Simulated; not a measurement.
**Single-point calculation, with input and output: C2HBF**

System: C2HBF, multiplicity 2, SMILES [CH]=C=BF.
Method: UKS wB97M-V/def2-TZVPP.

The geometry is a minimum found at another level. The geometry comes from this level: PBE0-D4/def2-TZVP.

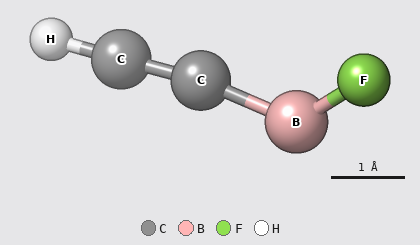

*The structure (ball-and-stick view, seen at a tilt).*

Bond lengths as drawn: B–C 1.49 Å, B–F 1.30 Å, C–C 1.21 Å and C–H 1.07 Å.

Input file
```yaml
crystal:
  periodic: [false, false, false]
  atoms:
    - {symbol: C, position_ang: [-0.684604, 1.069849, -0.258689]}
    - {symbol: C, position_ang: [-0.116303, 0.029984, -0.012430]}
    - {symbol: B, position_ang: [0.368922, -1.347485, 0.299626]}
    - {symbol: F, position_ang: [1.602407, -1.745877, 0.447919]}
    - {symbol: H, position_ang: [-1.170433, 1.993529, -0.476425]}
basis:
  gaussian: {orbitals: def2-TZVPP}
magnetization: {spin_polarized: true, initial_magnetization: 1}
hamiltonian: {xc: {name: wB97M-V}}
```

Launched with:
```bash
dft run in.yaml --threads 2 --pin off --events-out ev --progress --plain --max-ram 4352MiB
```

What the program printed
```
Functional definition: wB97M-V
  name "wB97M-V"
  cite "Mardirossian & Head-Gordon, J. Chem. Phys. 144, 214110 (2016) doi:10.1063/1.4952647"
  cite "Becke, J. Chem. Phys. 107, 8554 (1997) doi:10.1063/1.475007"
  cite "Vydrov & Van Voorhis, J. Chem. Phys. 133, 244103 (2010) doi:10.1063/1.3521275"
  # Of w^i u^j: cxij and so on, Table III.
  parameter omega = 0.3/bohr
  parameter cx = 0.15
  parameter cx01 = 1.007
  parameter cx10 = 0.259
  parameter css00 = 0.443
  parameter css04 = -1.437
  parameter css10 = -4.535
  parameter css20 = -3.390
  parameter css43 = 4.278
  parameter cos00 = 1.000
  parameter cos10 = 1.358
  parameter cos20 = 2.924
  parameter cos21 = -8.812
  parameter cos60 = -1.390
  parameter cos61 = 9.142
  parameter b = 6.0
  parameter c = 0.01
  gx(w, u) = 1 - cx + cx01*u + cx10*w
  gss(w, u) = css00 + css04*u^4 + css10*w + css20*w^2 + css43*w^4*u^3
  gos(w, u) = cos00 + cos10*w + (cos20 + cos21*u)*w^2 + (cos60 + cos61*u)*w^6
  exchange = spin_sum(e_x_unif_sr(omega)*gx(b97_w, b97_u_x)) + cx*exact_x_sr(omega) + exact_x_lr(omega)
  correlation = spin_sum(e_c_pw_mod_same_spin*gss(b97_w, b97_u_same))
      + integral(e_c_pw_mod_opposite_spin*gos(b97_w_opposite, b97_u_opposite)) + vv10(b, c)
744 factors; their error is unknown
172 factors; integrals over basis functions are off by at most 1.2e-5 eV
mean field evaluation 1: about -5477.4002 eV, gradient 3.0e1 eV
mean field evaluation 2: about -5478.9241 eV, gradient 2.5e1 eV
mean field evaluation 4: about -5481.3674 eV, gradient 2.1e0 eV
mean field evaluation 8: about -5481.4071 eV, gradient 1.3e-1 eV
mean field evaluation 16: about -5481.4131 eV, gradient 1.4e-3 eV
mean field -5481.41310370 eV, -201.4382161256 hartree, gradient 3.7e-5 eV, S^2 0.753984; 0 other end points of the search recorded, 0 dependent functions left out
reference -5481.41314379 eV, -201.4382175989 hartree; 14, 13 occupied and 124, 125 virtual orbitals, 744 factors
Total energy: -5481.41314379 eV, -201.4382175989 hartree
```

Key numbers

```csv
quantity,value
outcome,converged
total energy,−5481.4131 eV
⟨S²⟩,0.754
SCF solution under orbital rotations,stable
hardware,"2 threads of Arm Neoverse V2, 95 GiB of memory available, shared host"
wall time,8 s (CPU time 15 s)
peak memory,0.35 GiB
```
